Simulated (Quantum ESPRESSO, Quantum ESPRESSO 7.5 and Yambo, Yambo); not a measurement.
# SnTe (puckered monolayer (GeS type)): G0W0 with Yambo, start to end

Aim: the G0W0 gap of SnTe (puckered monolayer (GeS type)) on PBE, step by step.

Program: Quantum ESPRESSO 7.5 and Yambo 5.3.0. Level of theory: PBE and many-body steps on it, plane waves. Results are calculated unless marked as measured.

**The experiments to reproduce.**

- Gap 1.67 eV: quasiparticle gap from dI/dV band edges; scanning tunneling spectroscopy; 1.8 K; monolayer (MBE-grown SnTe perimeter of SnTe/PbTe lateral heterostructure) on graphene on 6H-SiC(0001) (“Vortex‐Oriented Ferroelectric Domains in SnTe/PbTe Monolayer Lateral Heterostructures”, 2021, pmc:11469125).

## (1) The starting structure

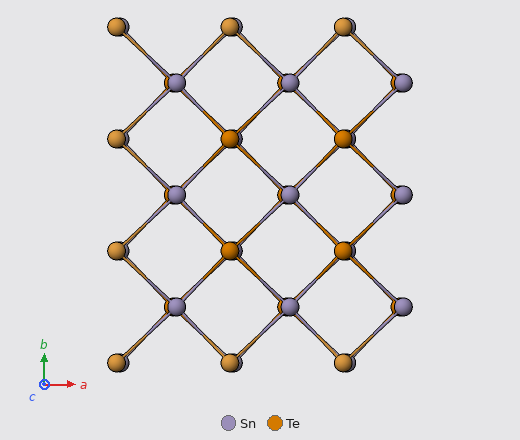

The cell as given, from above (tin purple, tellurium orange). 2×2×1 cells are drawn. Some periodic images of atoms are drawn too.

The cell holds 4 atoms: 2 Sn and 2 Te. Cell: a = 4.597 Å, b = 4.541 Å, c = 15.000 Å, α = 90.0°, β = 90.0°, γ = 90.0°. Vacuum lies along c.

The structure was relaxed with PBE. The runs that relaxed it are not among those shown. Spin-orbit coupling is left out unless a step names it.

## (2) Ground state

This step: Quantum ESPRESSO 7.5; DFT, PBE, plane waves, norm-conserving pseudopotentials.

The ground-state density comes first.

File pw.in:

```
&control
  calculation = 'scf'
  prefix = 'x'
  outdir = 'o'
  pseudo_dir = 'pseudo'
/
&system
  ibrav = 0
  nat = 4
  ntyp = 2
  ecutwfc = 88.0
  nbnd = 52
  force_symmorphic = .true.
/
&electrons
  conv_thr = 1e-10
  electron_maxstep = 80
  mixing_beta = 0.5
/
ATOMIC_SPECIES
  Sn 118.71 Sn.upf
  Te 127.6 Te.upf
CELL_PARAMETERS angstrom
  4.5966111430 0.0000000000 0.0000000000
  0.0000000000 4.5413100740 0.0000000000
  0.0000000000 0.0000000000 15.0000000000
ATOMIC_POSITIONS crystal
  Sn 0.0653112354 0.0000000000 0.5889524436
  Te 0.5346887647 0.5000000000 0.6065371855
  Sn 0.5653112354 0.5000000000 0.4110513227
  Te 0.0346887646 0.0000000000 0.3934665808
K_POINTS automatic
  8 8 1 0 0 0
```

Started as:

```bash
$ OMP_NUM_THREADS=1 mpirun -n 4 pw.x -nk 4 -in pw.in > pw.out
```

The log of the run:

```text
Program PWSCF v.7.5 starts

     This program is part of the open-source Quantum ESPRESSO suite
     for quantum simulation of materials; please cite
         "P. Giannozzi et al., J. Phys.:Condens. Matter 21 395502 (2009);
         "P. Giannozzi et al., J. Phys.:Condens. Matter 29 465901 (2017);
         "P. Giannozzi et al., J. Chem. Phys. 152 154105 (2020);
     in publications or presentations arising from this work. More details at
     Message from routine setup:
     using ibrav=0 with symmetry is DISCOURAGED, use correct ibrav instead

     G-vector sticks info

     bravais-lattice index     =            0
     lattice parameter (alat)  =       8.6863  a.u.
     unit-cell volume          =    2113.0354 (a.u.)^3
     number of atoms/cell      =            4
     number of atomic types    =            2
     number of electrons       =        92.00
     number of Kohn-Sham states=           52
     kinetic-energy cutoff     =      88.0000  Ry
     charge density cutoff     =     352.0000  Ry
     scf convergence threshold =      1.0E-10
     mixing beta               =       0.5000
     number of iterations used =            8  plain     mixing
     Exchange-correlation= PBE
                           (   1   4   3   4   0   0   0)

     celldm(1)=   8.686336  celldm(2)=   0.000000  celldm(3)=   0.000000
     celldm(4)=   0.000000  celldm(5)=   0.000000  celldm(6)=   0.000000

     crystal axes: (cart. coord. in units of alat)
               a(1) = (   1.000000   0.000000   0.000000 )
               a(2) = (   0.000000   0.987969   0.000000 )
               a(3) = (   0.000000   0.000000   3.263274 )

     reciprocal axes: (cart. coord. in units 2 pi/alat)
               b(1) = (  1.000000  0.000000  0.000000 )
               b(2) = (  0.000000  1.012177  0.000000 )
               b(3) = (  0.000000  0.000000  0.306441 )
     Pseudo is Norm-conserving + core correction, Zval = 22.0
     Generated using ONCVPSP code by D. R. Hamann
     Using radial grid of 1628 points,  6 beta functions with:
     Pseudo is Norm-conserving + core correction, Zval = 24.0
     Generated using ONCVPSP code by D. R. Hamann
     Using radial grid of 1294 points,  8 beta functions with:
     Sn               22.00   118.71000     Sn( 1.00)
     Te               24.00   127.60000     Te( 1.00)

      2 Sym. Ops. (no inversion) found

   Cartesian axes

     site n.     atom                  positions (alat units)
         1        Sn     tau(   1) = (   0.0653112   0.0000000   1.9219130  )
         2        Te     tau(   2) = (   0.5346888   0.4939846   1.9792968  )
         3        Sn     tau(   3) = (   0.5653112   0.4939846   1.3413729  )
         4        Te     tau(   4) = (   0.0346888   0.0000000   1.2839891  )

     number of k points=    25
                       cart. coord. in units 2pi/alat
        k(    1) = (   0.0000000   0.0000000   0.0000000), wk =   0.0312500
        k(    2) = (   0.0000000   0.1265222   0.0000000), wk =   0.0625000
        k(    3) = (   0.0000000   0.2530443   0.0000000), wk =   0.0625000
        k(    4) = (   0.0000000   0.3795665   0.0000000), wk =   0.0625000
        k(    5) = (   0.0000000  -0.5060887   0.0000000), wk =   0.0312500
        k(    6) = (   0.1250000   0.0000000   0.0000000), wk =   0.0625000
        k(    7) = (   0.1250000   0.1265222   0.0000000), wk =   0.1250000
        k(    8) = (   0.1250000   0.2530443   0.0000000), wk =   0.1250000
        k(    9) = (   0.1250000   0.3795665   0.0000000), wk =   0.1250000
        k(   10) = (   0.1250000  -0.5060887   0.0000000), wk =   0.0625000
     [... 13 further rows ...]
        k(   24) = (  -0.5000000   0.3795665   0.0000000), wk =   0.0625000
        k(   25) = (  -0.5000000  -0.5060887   0.0000000), wk =   0.0312500

     Dense  grid:   235645 G-vectors     FFT dimensions: (  54,  54, 180)

     Initial potential from superposition of free atoms

     starting charge      91.9965, renormalised to      92.0000
     Starting wfcs are   52 randomized atomic wfcs

     per-process dynamical memory:   334.5 Mb

     Self-consistent Calculation

     iteration #  1     ecut=    88.00 Ry     beta= 0.50

     Threshold (ethr) on eigenvalues was too large:
     Diagonalizing with lowered threshold

     total energy              =   -2008.32463646 Ry
     estimated scf accuracy    <       0.05714119 Ry

     iteration #  2     ecut=    88.00 Ry     beta= 0.50

     total energy              =   -2008.33576563 Ry
     estimated scf accuracy    <       0.00784938 Ry

     iteration #  3     ecut=    88.00 Ry     beta= 0.50

     total energy              =   -2008.33705811 Ry
     estimated scf accuracy    <       0.00120850 Ry

     iteration #  4     ecut=    88.00 Ry     beta= 0.50

     total energy              =   -2008.33715043 Ry
     estimated scf accuracy    <       0.00016103 Ry

     iteration #  5     ecut=    88.00 Ry     beta= 0.50

     total energy              =   -2008.33718201 Ry
     estimated scf accuracy    <       0.00002194 Ry

     iteration #  6     ecut=    88.00 Ry     beta= 0.50

     total energy              =   -2008.33718523 Ry
     estimated scf accuracy    <       0.00000174 Ry

     iteration #  7     ecut=    88.00 Ry     beta= 0.50

     total energy              =   -2008.33718560 Ry
     estimated scf accuracy    <       0.00000014 Ry

     iteration #  8     ecut=    88.00 Ry     beta= 0.50

     total energy              =   -2008.33718560 Ry
     estimated scf accuracy    <       0.00000035 Ry

     iteration #  9     ecut=    88.00 Ry     beta= 0.50

     total energy              =   -2008.33718564 Ry
     estimated scf accuracy    <       0.00000001 Ry

     iteration # 10     ecut=    88.00 Ry     beta= 0.50

     total energy              =   -2008.33718564 Ry
     estimated scf accuracy    <          5.3E-10 Ry

     iteration # 11     ecut=    88.00 Ry     beta= 0.50

     End of self-consistent calculation

          k = 0.0000 0.0000 0.0000 ( 29457 PWs)   bands (ev):

  -157.3615-157.3615-127.6984-127.6984-107.3870-107.3870-107.3842-107.3842
  -107.3787-107.3787 -83.4764 -83.4764 -83.4754 -83.4754 -83.4611 -83.4611
   -34.6452 -34.6450 -34.6436 -34.6435 -34.6408 -34.6407 -34.6360 -34.6358
   -34.6348 -34.6344 -19.6496 -19.6381 -19.6380 -19.6347 -19.6328 -19.6310
   -19.6264 -19.6260 -19.6178 -19.6163  -9.9842  -8.9465  -4.2600  -3.5444
    -1.2207  -1.0347  -0.9790   0.0830   0.1155   0.8490   3.3347   4.7624
     5.3963   5.4095   5.5391   6.0662

          k = 0.0000 0.1265 0.0000 ( 29411 PWs)   bands (ev):

  -157.3615-157.3615-127.6984-127.6984-107.3870-107.3870-107.3842-107.3842
  -107.3787-107.3787 -83.4764 -83.4764 -83.4754 -83.4754 -83.4611 -83.4611
   -34.6450 -34.6448 -34.6435 -34.6434 -34.6407 -34.6405 -34.6360 -34.6358
   -34.6345 -34.6343 -19.6485 -19.6386 -19.6374 -19.6340 -19.6337 -19.6314
   -19.6269 -19.6248 -19.6185 -19.6163  -9.9078  -8.9140  -4.5186  -3.7556
    -1.3297  -0.9339  -0.7544   0.1496   0.4987   0.8149   3.2835   4.8339
     4.9775   5.0224   5.4976   5.8197

          k = 0.0000 0.2530 0.0000 ( 29432 PWs)   bands (ev):

  -157.3615-157.3615-127.6984-127.6984-107.3870-107.3870-107.3842-107.3842
  -107.3787-107.3787 -83.4764 -83.4764 -83.4754 -83.4754 -83.4611 -83.4611
   -34.6448 -34.6447 -34.6436 -34.6435 -34.6407 -34.6406 -34.6361 -34.6359
   -34.6344 -34.6342 -19.6457 -19.6403 -19.6366 -19.6352 -19.6333 -19.6319
   -19.6266 -19.6230 -19.6202 -19.6166  -9.6906  -8.8520  -5.0317  -4.3032
    -1.2978  -0.6080  -0.3066   0.3922   0.6943   1.1758   3.2454   3.7668
     3.8895   4.6997   4.9366   5.3019

          k = 0.0000 0.3796 0.0000 ( 29450 PWs)   bands (ev):

     [... further k-points ...]

     highest occupied, lowest unoccupied level (ev):     1.9090    2.7940

!    total energy              =   -2008.33718564 Ry
     estimated scf accuracy    <          9.4E-11 Ry

     The total energy is the sum of the following terms:
     one-electron contribution =   -4240.23346909 Ry
     hartree contribution      =    2060.16328968 Ry
     xc contribution           =    -252.50937370 Ry
     ewald contribution        =     424.24236747 Ry

     convergence has been achieved in  11 iterations

     XML data file, charge density, pseudopotentials, collected wavefunctions

=------------------------------------------------------------------------------=
   JOB DONE.
=------------------------------------------------------------------------------=
```

It took 3.3 min on 4 MPI ranks of Arm Neoverse V2, shared host; peak memory 1.9 GiB.

This step gave:

| Item | Value |
| --- | --- |
| total energy | -27324.8194 eV |
| gap | 0.8850 eV |
| k of the valence top | 0.375, 0, 0 |
| k of the conduction bottom | 0, 0.375, 0 |
| least direct gap | 0.9122 eV |

The gap is indirect, with the least direct gap 0.03 eV higher.

## (3) Bands along the symmetry lines

Levels along a band path, at the cheap level, show where the edges lie and whether the meshes to come will hold them.

File pw.in:

```
&control
  calculation = 'bands'
  prefix = 'x'
  outdir = 'o'
  pseudo_dir = 'pseudo'
/
&system
  ibrav = 0
  nat = 4
  ntyp = 2
  ecutwfc = 88.0
  nbnd = 52
  force_symmorphic = .true.
/
&electrons
  conv_thr = 1e-9
  electron_maxstep = 80
  diago_full_acc = .true.
  diago_thr_init = 5e-6
/
ATOMIC_SPECIES
  Sn 118.71 Sn.upf
  Te 127.6 Te.upf
CELL_PARAMETERS angstrom
  4.5966111430 0.0000000000 0.0000000000
  0.0000000000 4.5413100740 0.0000000000
  0.0000000000 0.0000000000 15.0000000000
ATOMIC_POSITIONS crystal
  Sn 0.0653112354 0.0000000000 0.5889524436
  Te 0.5346887647 0.5000000000 0.6065371855
  Sn 0.5653112354 0.5000000000 0.4110513227
  Te 0.0346887646 0.0000000000 0.3934665808
K_POINTS crystal
  33
  0.00000000 0.00000000 0.00000000 1
  0.06250000 0.00000000 0.00000000 1
  0.12500000 0.00000000 0.00000000 1
  0.18750000 0.00000000 0.00000000 1
  0.25000000 0.00000000 0.00000000 1
  0.31250000 0.00000000 0.00000000 1
  0.37500000 0.00000000 0.00000000 1
  0.43750000 0.00000000 0.00000000 1
  0.50000000 0.00000000 0.00000000 1
  0.50000000 0.06250000 0.00000000 1
  0.50000000 0.12500000 0.00000000 1
  0.50000000 0.18750000 0.00000000 1
  0.50000000 0.25000000 0.00000000 1
  0.50000000 0.31250000 0.00000000 1
  0.50000000 0.37500000 0.00000000 1
  0.50000000 0.43750000 0.00000000 1
  0.50000000 0.50000000 0.00000000 1
  0.43750000 0.50000000 0.00000000 1
  0.37500000 0.50000000 0.00000000 1
  0.31250000 0.50000000 0.00000000 1
  0.25000000 0.50000000 0.00000000 1
  0.18750000 0.50000000 0.00000000 1
  0.12500000 0.50000000 0.00000000 1
  0.06250000 0.50000000 0.00000000 1
  0.00000000 0.50000000 0.00000000 1
  0.00000000 0.43750000 0.00000000 1
  0.00000000 0.37500000 0.00000000 1
  0.00000000 0.31250000 0.00000000 1
  0.00000000 0.25000000 0.00000000 1
  0.00000000 0.18750000 0.00000000 1
  0.00000000 0.12500000 0.00000000 1
  0.00000000 0.06250000 0.00000000 1
  0.00000000 0.00000000 0.00000000 1
```

The log of the run:

```text
[banner, memory and clock lines left out]
Program PWSCF v.7.5 starts

     Atomic positions and unit cell read from directory:
     o/x.save/

     Message from routine setup:
     using ibrav=0 with symmetry is DISCOURAGED, use correct ibrav instead

     G-vector sticks info

     bravais-lattice index     =            0
     lattice parameter (alat)  =       8.6863  a.u.
     unit-cell volume          =    2113.0354 (a.u.)^3
     number of atoms/cell      =            4
     number of atomic types    =            2
     number of electrons       =        92.00
     number of Kohn-Sham states=           52
     kinetic-energy cutoff     =      88.0000  Ry
     charge density cutoff     =     352.0000  Ry
     Exchange-correlation= PBE
                           (   1   4   3   4   0   0   0)

     celldm(1)=   8.686336  celldm(2)=   0.000000  celldm(3)=   0.000000
     celldm(4)=   0.000000  celldm(5)=   0.000000  celldm(6)=   0.000000

     crystal axes: (cart. coord. in units of alat)
               a(1) = (   1.000000   0.000000   0.000000 )
               a(2) = (   0.000000   0.987969   0.000000 )
               a(3) = (   0.000000   0.000000   3.263274 )

     reciprocal axes: (cart. coord. in units 2 pi/alat)
               b(1) = (  1.000000  0.000000  0.000000 )
               b(2) = (  0.000000  1.012177  0.000000 )
               b(3) = (  0.000000  0.000000  0.306441 )
     Pseudo is Norm-conserving + core correction, Zval = 22.0
     Generated using ONCVPSP code by D. R. Hamann
     Using radial grid of 1628 points,  6 beta functions with:
     Pseudo is Norm-conserving + core correction, Zval = 24.0
     Generated using ONCVPSP code by D. R. Hamann
     Using radial grid of 1294 points,  8 beta functions with:
     Sn               22.00   118.71000     Sn( 1.00)
     Te               24.00   127.60000     Te( 1.00)

      2 Sym. Ops. (no inversion) found

   Cartesian axes

     site n.     atom                  positions (alat units)
         1        Sn     tau(   1) = (   0.0653112   0.0000000   1.9219130  )
         2        Te     tau(   2) = (   0.5346888   0.4939846   1.9792968  )
         3        Sn     tau(   3) = (   0.5653112   0.4939846   1.3413729  )
         4        Te     tau(   4) = (   0.0346888   0.0000000   1.2839891  )

     number of k points=    33
                       cart. coord. in units 2pi/alat
        k(    1) = (   0.0000000   0.0000000   0.0000000), wk =   0.0606061
        k(    2) = (   0.0625000   0.0000000   0.0000000), wk =   0.0606061
        k(    3) = (   0.1250000   0.0000000   0.0000000), wk =   0.0606061
[...]
[... 21 further rows ...]
        k(   32) = (   0.0000000   0.0632611   0.0000000), wk =   0.0606061
        k(   33) = (   0.0000000   0.0000000   0.0000000), wk =   0.0606061

     Dense  grid:   235645 G-vectors     FFT dimensions: (  54,  54, 180)

     The potential is recalculated from file :
     o/x.save/charge-density

     Starting wfcs are   52 randomized atomic wfcs

     Band Structure Calculation

     End of band structure calculation

          k = 0.0000 0.0000 0.0000 ( 29457 PWs)   bands (ev):

  -157.3616-157.3615-127.6984-127.6984-107.3871-107.3870-107.3843-107.3843
  -107.3788-107.3787 -83.4765 -83.4764 -83.4754 -83.4754 -83.4611 -83.4611
   -34.6452 -34.6451 -34.6436 -34.6435 -34.6408 -34.6407 -34.6361 -34.6358
   -34.6348 -34.6344 -19.6496 -19.6381 -19.6380 -19.6347 -19.6329 -19.6311
   -19.6264 -19.6260 -19.6178 -19.6164  -9.9842  -8.9466  -4.2600  -3.5444
[...]
5.3963   5.4095   5.5391   6.0661

          k = 0.0625 0.0000 0.0000 ( 29406 PWs)   bands (ev):

  -157.3616-157.3615-127.6984-127.6984-107.3871-107.3870-107.3843-107.3843
  -107.3788-107.3787 -83.4765 -83.4764 -83.4754 -83.4754 -83.4611 -83.4611
[...]
5.2553   5.3680   5.4282   6.0208

          k = 0.1250 0.0000 0.0000 ( 29424 PWs)   bands (ev):

  -157.3616-157.3615-127.6984-127.6984-107.3871-107.3870-107.3843-107.3843
  -107.3788-107.3787 -83.4765 -83.4764 -83.4754 -83.4754 -83.4611 -83.4611
[...]
4.9483   4.9912   5.4933   5.7461

[...]
k = 0.0000 0.0633 0.0000 ( 29411 PWs)   bands (ev):

  -157.3616-157.3615-127.6984-127.6984-107.3871-107.3870-107.3843-107.3843
  -107.3788-107.3787 -83.4765 -83.4764 -83.4754 -83.4754 -83.4611 -83.4611
[...]
5.2408   5.3846   5.4308   6.0248

          k = 0.0000 0.0000 0.0000 ( 29457 PWs)   bands (ev):

  -157.3616-157.3615-127.6984-127.6984-107.3871-107.3870-107.3843-107.3843
  -107.3788-107.3787 -83.4765 -83.4764 -83.4754 -83.4754 -83.4611 -83.4611
[...]
-19.6264 -19.6260 -19.6178 -19.6164  -9.9842  -8.9466  -4.2600  -3.5444
    -1.2207  -1.0347  -0.9791   0.0829   0.1154   0.8490   3.3347   4.7624
     5.3963   5.4095   5.5391   6.0662

     XML data file, pseudopotentials, collected wavefunctions
```

Run time: 49 s. Hardware: 4 MPI ranks; peak memory 1.2 GiB.

This step gave:

```yaml
gap: 0.7963 eV
k_of_the_valence_top: 0.375, 0, 0
k_of_the_conduction_bottom: 0, 0.4375, 0
least_direct_gap: 0.8383 eV
```

The gap is 0.796 eV, −0.089 eV from the run before at this level.

The electronic bands at the labelled points (eV, zero at the top of the highest filled band):

| point | band 43 | band 44 | band 45 | band 46 | band 47 | band 48 | band 49 | band 50 |
| --- | --- | --- | --- | --- | --- | --- | --- | --- |
| Γ | -2.89 | -1.83 | -1.79 | -1.06 | 1.43 | 2.85 | 3.49 | 3.50 |
| X | -1.45 | -1.45 | -0.36 | -0.36 | 1.15 | 1.15 | 1.20 | 1.20 |
| S | -3.33 | -3.33 | -1.87 | -1.87 | 2.65 | 2.65 | 3.50 | 3.50 |
| Y | -1.49 | -1.49 | -0.44 | -0.44 | 1.09 | 1.09 | 1.15 | 1.15 |
| Γ | -2.89 | -1.83 | -1.79 | -1.06 | 1.43 | 2.85 | 3.49 | 3.50 |

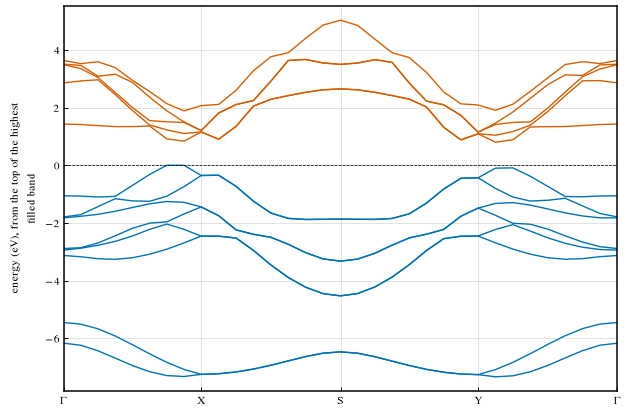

Electronic bands along the path; lines of filled and empty bands in two colours.

(Continued in part 2 of 3.)

[Paths, hosts, dates, memory and timing lines, banners, echoed tables and standing remarks are left out of the program output.]

[Logs are printed without paths, hosts, clocks, repeated set-up lines and the standing remarks that a program may print on its own settings, such as how far it seeks lower states.]

[Runs of the session that timed out or met a known fault of the program may be left out.]

[Hosts, paths, dates, database ids (printed as entryN), source tags and the programs' standing remarks are cut or masked in the printed files.]
